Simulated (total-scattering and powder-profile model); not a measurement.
# EuSi₂: how vibrations blur the distances

EuSi₂, tetragonal, space group I4₁/amd (No. 141), a = 4.304 Å and c = 13.650 Å. G(r) was computed for X-rays from the same positions with three strengths of thermal motion, and cut at Q = 30 Å⁻¹.

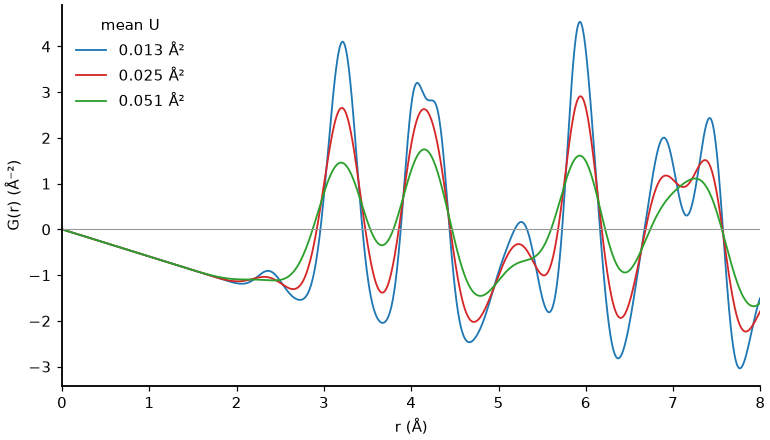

The highest peak shown, at 5.93 Å, sinks from 4.5 to 1.6 Å⁻² as the mean square displacement of the atoms (along one direction) goes from 0.013 to 0.051 Å². A pair's distance spreads by the displacements of both atoms, so its peak has the variance Uᵢ + Uⱼ; the number of pairs, and with it the area, stays. The model lets near neighbours move partly together, which keeps the first peaks sharper than the far ones.
